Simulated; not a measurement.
# CuAs₂O₄: which moments are parallel?

Trippkeite (CuAs₂O₄) (space group P4₂/mbc, No. 135). Collinear spins, PBEsol+U. Red arrows stand for moments up, blue ones for moments down; the arrows' direction in space is only a way to draw them. Other atoms are drawn small. Thin lines mark a cell that repeats in the calculation.

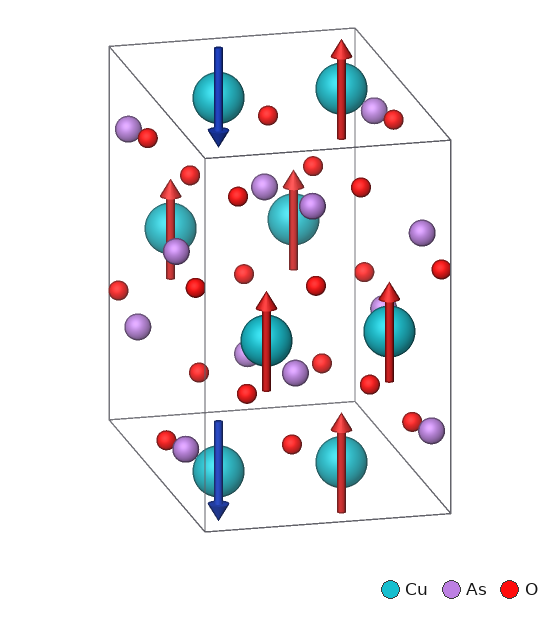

The Cu atoms carry 0.67 μB each, as the program attributes them to the atoms. Weaker moments, up to 0.13 μB on O, have no arrow. The moments don't cancel: 2.00 μB remain in this cell. Whether this order is the lowest in energy takes runs of other orders to tell.

Measured cost: 3.8 s on 1 × NVIDIA GB200 with 32 threads of Arm Neoverse V2, shared host (SCF, PBEsol+U, spin-polarised, CuAs2O4, 28 atoms, k-mesh 4×4×6, cutoff 420 eV).
